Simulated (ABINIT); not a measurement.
# WN2 (P-6m2): a self-consistent loop beyond G0W0, cycle by cycle, part 3 of 3

Aim: iterate the self-energy on WN2 (P-6m2) and follow the gap from cycle to cycle.

ABINIT 10.8.3; LDA and many-body steps on it, plane waves. Known limits of the many-body steps: not at the basis limit; no spin-orbit coupling; coarse k mesh.

So far. Step 11 (QSGW, cycle 3): Against the cycle before, the gap moves by −0.054 eV.

## Step 14: QSGW, cycle 4

This step: QSGW on LDA, plane waves, norm-conserving pseudopotentials.

Input file run.abi:

```
acell 3*1.0 Angstrom
rprim 
  2.916411721865 -0.000000000017 0.000000000000
  -1.458205860918 2.525686639039 0.000000000000
  0.000000000000 0.000000000000 3.901108730000
ntypat 2
znucl 74 7
natom 3
typat 1 2 2
xred 
  0.666666666667 0.333333333333 0.500000000000
  0.000000000000 -0.000000000000 0.818249040000
  0.000000000000 -0.000000000000 0.181750960000
pp_dirpath "pseudos"
pseudos "W.upf, N.upf"
ecut 36
ngkpt 3 3 4
nshiftk 1
shiftk 0 0 0
kptopt 1
chksymbreak 0
istwfk *1
occopt 1
irdwfk 1
optdriver 4
nband 23
gwcalctyp 28
ecutsigx 36
symsigma 0
nkptgw 9
kptgw 
  0.0000000000 0.0000000000 0.0000000000
  0.3333333333 0.0000000000 0.0000000000
  0.3333333333 0.3333333333 0.0000000000
  0.0000000000 0.0000000000 0.2500000000
  0.3333333333 0.0000000000 0.2500000000
  0.3333333333 0.3333333333 0.2500000000
  0.0000000000 0.0000000000 0.5000000000
  0.3333333333 0.0000000000 0.5000000000
  0.3333333333 0.3333333333 0.5000000000
bdgw 
  6 18
  6 18
  6 18
  6 18
  6 18
  6 18
  6 18
  6 18
  6 18
ecuteps 3.2
irdscr 1
ppmodel 1
irdqps 1
rhoqpmix 0.3
indata_prefix "in"
outdata_prefix "out"
tmpdata_prefix "tmp"
```

Run with:

```sh
$ OMP_NUM_THREADS=1 mpirun -n 4 abinit run.abi > log
```

Numbers of over 12 decimals in the logs are rounded to 6 here.

The log of the run:

```text
.Version 10.8.3 of ABINIT. v10.8.2 released Aug 2026.

 Symmetries : space group P-6 m 2 (#187); Bravais hP (primitive hexag.)
[... echo of the input left out ...]
== DATASET  1 ==================================================================
-   mpi_nproc: 4, omp_nthreads: 1 (-1 if OMP is not activated)

--- !DatasetInfo
iteration_state: {dtset: 1, }
dimensions: {natom: 3, nkpt: 9, mband: 23, nsppol: 1, nspinor: 1, nspden: 1, mpw: 2041, }
cutoff_energies: {ecut:  36.0, pawecutdg:  -1.0, }
[...]
.  kptgw no:  3; Maximum DeltaE = (  -0.005  -0.003) for band index:  1
[...]
.  kptgw no:  8; Maximum DeltaE = (  -0.016   0.000) for band index:  1
.  kptgw no:  9; Maximum DeltaE = (   0.029  -0.000) for band index:  4

== END DATASET(S) ==============================================================
================================================================================

 -outvars: echo values of variables after computation  --------
           etotal      0.0000000000E+00
            nband          23
             nkpt           9
          spgroup         187
 [... the other variables as echoed above ...]

 Calculation completed.
```

Wall time 11 s (4 MPI ranks of Arm Neoverse V1, shared host); peak memory 0.54 GiB; 46 s of CPU time.

This step gave:

```yaml
quasiparticle_gap_on_the_mesh: 1.827 eV
gap_of_the_density_functional_on_the_mesh: 1.260 eV
k_of_the_valence_top: 0.3333, 0.3333, 0.5
k_of_the_conduction_bottom: 0.3333, 0.3333, 0
least_direct_quasiparticle_gap_on_the_computed_points: 2.204 eV
```

Against the cycle before, the gap moves by −0.025 eV.

## Step 15: Screening, 3×3×4 mesh, 23 bands, screening to 87.1 eV

This step: RPA screening on LDA, plane waves, norm-conserving pseudopotentials.

Input file run.abi:

```
acell 3*1.0 Angstrom
rprim 
  2.916411721865 -0.000000000017 0.000000000000
  -1.458205860918 2.525686639039 0.000000000000
  0.000000000000 0.000000000000 3.901108730000
ntypat 2
znucl 74 7
natom 3
typat 1 2 2
xred 
  0.666666666667 0.333333333333 0.500000000000
  0.000000000000 -0.000000000000 0.818249040000
  0.000000000000 -0.000000000000 0.181750960000
pp_dirpath "pseudos"
pseudos "W.upf, N.upf"
ecut 36
ngkpt 3 3 4
nshiftk 1
shiftk 0 0 0
kptopt 1
chksymbreak 0
istwfk *1
occopt 1
irdwfk 1
optdriver 3
nband 23
ecuteps 3.2
inclvkb 2
awtr 1
symchi 1
gwcalctyp 28
mbpt_sciss 0.880 eV
nqptdm 1
qptdm 
  0 0 0
indata_prefix "in"
outdata_prefix "out"
tmpdata_prefix "tmp"
```

The log of the run:

```text
.Version 10.8.3 of ABINIT. v10.8.2 released Aug 2026.

 Symmetries : space group P-6 m 2 (#187); Bravais hP (primitive hexag.)
[... echo of the input left out ...]
== DATASET  1 ==================================================================
-   mpi_nproc: 4, omp_nthreads: 1 (-1 if OMP is not activated)

--- !DatasetInfo
iteration_state: {dtset: 1, }
dimensions: {natom: 3, nkpt: 9, mband: 23, nsppol: 1, nspinor: 1, nspden: 1, mpw: 2041, }
cutoff_energies: {ecut:  36.0, pawecutdg:  -1.0, }
[...]
[... chi0 elements left out ...]
 For q-point:  0.000010 0.000020 0.000030
  dielectric constant =  14.1874
  dielectric constant without local fields =  15.0098

  Average fulfillment of the sum rule on Im[epsilon] for q-point    1 :     27.68  [%]
[... wings left out ...]
== END DATASET(S) ==============================================================
================================================================================

 -outvars: echo values of variables after computation  --------
           etotal      0.0000000000E+00
            nband          23
             nkpt           9
          spgroup         187
 [... the other variables as echoed above ...]

 Calculation completed.
```

Elapsed: 2.7 s, on 4 MPI ranks; peak memory 0.1 GiB; 11 s of CPU time.

This step gave:

| Property | Result |
| --- | --- |
| ε∞ with local fields, on this mesh, along the program's q direction | 14.19 |
| the same without local fields | 15.01 |
| plasma frequency | 33.94 eV |
| plane waves in the screening matrix | 53 |

This screening uses the functional's bands under a rigid shift, the mean opening of the cycle before.

## Step 16: Screening, 3×3×4 mesh, 23 bands, screening to 87.1 eV

This step: RPA screening on LDA from quasiparticle energies and orbitals, plane waves, norm-conserving pseudopotentials.

run.abi: that of step 15 with these lines changed.

```diff
@@ -30,7 +30,14 @@
 symchi 1
+irdqps 1
 gwcalctyp 28
-mbpt_sciss 0.880 eV
-nqptdm 1
+nqptdm 8
 qptdm 
-  0 0 0
+  0.3333333333 0.0000000000 0.0000000000
+  0.3333333333 0.3333333333 0.0000000000
+  0.0000000000 0.0000000000 0.2500000000
+  0.3333333333 0.0000000000 0.2500000000
+  0.3333333333 0.3333333333 0.2500000000
+  0.0000000000 0.0000000000 0.5000000000
+  0.3333333333 0.0000000000 0.5000000000
+  0.3333333333 0.3333333333 0.5000000000
 indata_prefix "in"
```

Input file mrgscr.stdin:

```
2
merged
q0_SCR
out_SCR
1
```

Run with:

```sh
$ OMP_NUM_THREADS=1 mpirun -n 4 abinit run.abi > log; mrgscr < mrgscr.stdin
```

The log of the run:

```text
.Version 10.8.3 of ABINIT. v10.8.2 released Aug 2026.

 Symmetries : space group P-6 m 2 (#187); Bravais hP (primitive hexag.)
[... echo of the input left out ...]
== DATASET  1 ==================================================================
-   mpi_nproc: 4, omp_nthreads: 1 (-1 if OMP is not activated)

--- !DatasetInfo
iteration_state: {dtset: 1, }
dimensions: {natom: 3, nkpt: 9, mband: 23, nsppol: 1, nspinor: 1, nspden: 1, mpw: 2041, }
cutoff_energies: {ecut:  36.0, pawecutdg:  -1.0, }
[...]
q-point number  1        q = ( 0.333333, 0.000000, 0.000000) [r.l.u.]
--------------------------------------------------------------------------------
[... chi0 elements left out ...]
  Average fulfillment of the sum rule on Im[epsilon] for q-point    2 :     47.10  [%]

--------------------------------------------------------------------------------
  q-point number  2        q = ( 0.333333, 0.333333, 0.000000) [r.l.u.]
--------------------------------------------------------------------------------
[... chi0 elements left out ...]
  Average fulfillment of the sum rule on Im[epsilon] for q-point    3 :     36.15  [%]

 [... 6 further q-points ...]
```

It took 3 s on 4 MPI ranks; peak memory 0.09 GiB.

This step gave:

- plasma frequency: 33.94 eV
- plane waves in the screening matrix: 53

This screening reads the quasiparticle levels of the cycle before.

## Step 17: QSGW, cycle 5

This step: QSGW on LDA, plane waves, norm-conserving pseudopotentials.

run.abi: that of step 16 with these lines changed.

```diff
@@ -24,12 +24,10 @@
 irdwfk 1
-optdriver 3
+optdriver 4
 nband 23
-ecuteps 3.2
-inclvkb 2
-awtr 1
-symchi 1
-irdqps 1
 gwcalctyp 28
-nqptdm 8
-qptdm 
+ecutsigx 36
+symsigma 0
+nkptgw 9
+kptgw 
+  0.0000000000 0.0000000000 0.0000000000
   0.3333333333 0.0000000000 0.0000000000
@@ -42,2 +40,17 @@
   0.3333333333 0.3333333333 0.5000000000
+bdgw 
+  6 18
+  6 18
+  6 18
+  6 18
+  6 18
+  6 18
+  6 18
+  6 18
+  6 18
+ecuteps 3.2
+irdscr 1
+ppmodel 1
+irdqps 1
+rhoqpmix 0.3
 indata_prefix "in"
```

Run with:

```sh
$ OMP_NUM_THREADS=1 mpirun -n 4 abinit run.abi > log
```

The log of the run:

```text
.Version 10.8.3 of ABINIT. v10.8.2 released Aug 2026.

 Symmetries : space group P-6 m 2 (#187); Bravais hP (primitive hexag.)
[... echo of the input left out ...]
== DATASET  1 ==================================================================
-   mpi_nproc: 4, omp_nthreads: 1 (-1 if OMP is not activated)

--- !DatasetInfo
iteration_state: {dtset: 1, }
dimensions: {natom: 3, nkpt: 9, mband: 23, nsppol: 1, nspinor: 1, nspden: 1, mpw: 2041, }
cutoff_energies: {ecut:  36.0, pawecutdg:  -1.0, }
[...]
.  kptgw no:  3; Maximum DeltaE = (   0.016   0.000) for band index: 11
[...]
.  kptgw no:  8; Maximum DeltaE = (   0.005   0.000) for band index:  1
.  kptgw no:  9; Maximum DeltaE = (   0.003  -0.000) for band index:  1

== END DATASET(S) ==============================================================
================================================================================

 -outvars: echo values of variables after computation  --------
           etotal      0.0000000000E+00
            nband          23
             nkpt           9
          spgroup         187
 [... the other variables as echoed above ...]

 Calculation completed.
```

It took 12 s on 4 MPI ranks; peak memory 0.54 GiB; 46 s of CPU time.

This step gave:

```
quasiparticle gap on the mesh                         : 1.831 eV
gap of the density functional on the mesh             : 1.260 eV
k of the valence top                                  : 0.3333, 0.3333, 0.5
k of the conduction bottom                            : 0.3333, 0.3333, 0
least direct quasiparticle gap on the computed points : 2.197 eV
```

Against the cycle before, the gap moves by +0.004 eV.

## Step 18: Side by side

Times are wall times on 4 MPI ranks of Arm Neoverse V1, shared host, good to a factor of about two. A run's time includes the screening step that it read.

```tsv
run	mesh	bands	screening cutoff (eV)	DFT gap (eV)	gap on the mesh (eV)	direct (eV)	ε∞ used	time
G0W0	3×3×4	23	87.1	1.260	1.802	2.044	17.17	6.1 s
QSGW, cycle 1	3×3×4	23	87.1	1.260	1.900	2.129	17.17	15 s
QSGW, cycle 2	3×3×4	23	87.1	1.260	1.906	2.221	14.21	17 s
QSGW, cycle 3	3×3×4	23	87.1	1.260	1.852	2.218	14.13	17 s
QSGW, cycle 4	3×3×4	23	87.1	1.260	1.827	2.204	14.16	17 s
QSGW, cycle 5	3×3×4	23	87.1	1.260	1.831	2.197	14.19	17 s
```

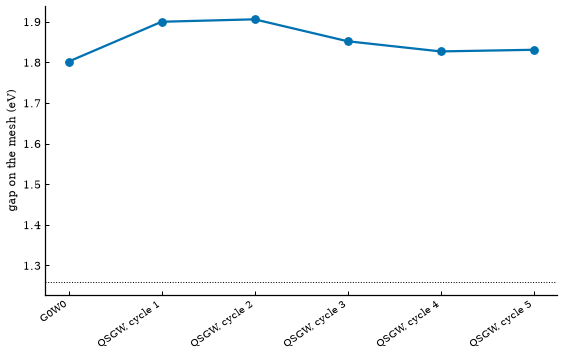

The gap through the cycles; the dotted line is the starting gap.

## Step 19: What came out

```
G0W0          : 1.802 eV
QSGW, cycle 1 : 1.900 eV
QSGW, cycle 2 : 1.906 eV
QSGW, cycle 3 : 1.852 eV
QSGW, cycle 4 : 1.827 eV
QSGW, cycle 5 : 1.831 eV
known limits  : not at the basis limit; no spin-orbit coupling; coarse k mesh
```

In words: Only the bands that the input lists are updated; the others, empty or deep, keep the functional's energies or take a rigid shift. QSGW ends at 1.83 eV, +0.03 eV from G0W0, after 5 cycles that took 80 s beside the first screening; the last moved the gap by 0.004 eV. Bands and cutoff are finite, so the gap is not at the basis limit. The miss can reach some tenths of an eV and take either sign; the mesh is an error of its own. A denser mesh or path gives a starting gap of 1.18 eV: the GW mesh misses a band edge, so its gaps are not the fundamental one. The 3×3×4 mesh is coarse for this cell, which bears on the long-range parts of exchange and screening. In the updated screening the q = 0 part is built from Kohn-Sham bands under a rigid shift, the other q from the quasiparticle levels. The many-body steps are scalar-relativistic: spin-orbit coupling is not in them.

[Paths, hosts, dates, memory and timing lines, banners, echoed tables and standing remarks are left out of the program output.]

[Logs are printed without paths, hosts, clocks, repeated set-up lines and the standing remarks that a program may print on its own settings, such as how far it seeks lower states.]

[Runs of the session that timed out or met a known fault of the program may be left out.]

[Hosts, paths, dates, database ids (printed as entryN), source tags and the programs' standing remarks are cut or masked in the printed files.]

[G0W0 gaps are taken among the corrected bands and points alone; a level outside them can change the order at an edge.]

[Where the unnamed code stands beside ABINIT at settings called matched, ABINIT's density can come from a denser mesh and the files from another edition; pairs whose starting gaps differed by over 0.03 eV were left out, so agreement reads better than it is.]
